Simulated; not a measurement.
System: CeO₂, space group Fm-3m (No. 225).

Starting cell:
```xyz
3
Lattice="0.0000 2.6990 2.6990 2.6990 0.0000 2.6990 2.6990 2.6990 0.0000" Properties=species:S:1:pos:R:3 pbc="T T T"
Ce    0.0000    0.0000    0.0000
O     1.3495    1.3495    1.3495
O     4.0485    4.0485    4.0485
```

How it was computed, with an electronic-structure code: Born effective charges by linear response at the zone centre, in units of the proton charge, Cartesian axes of the given cell; DFT, PBEsol, plane waves, PAW. Level: PBEsol, no spin polarisation.

- periodic directions: 3
- potentials: PAW
- wave cutoff: 420 eV
- k mesh: 6×6×6

Predict the mean Born effective charge of each atom. The cases: Ce; O 1; O 2.

The largest in size is that of Ce, 5.77 e, and the charges add up to 0.00 e. The charges are isotropic.

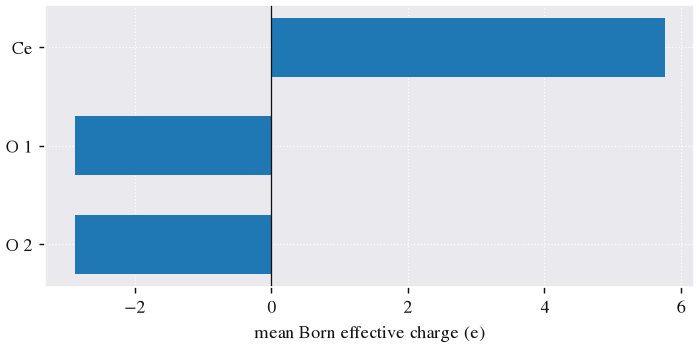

Run time: the PBEsol phonon run behind this needed 5.5 s of wall time on 4 threads of AMD EPYC 9R45 (Zen 5), with a peak memory of 0.52 GiB. The host was shared, so the time is rough. The program was a development build.
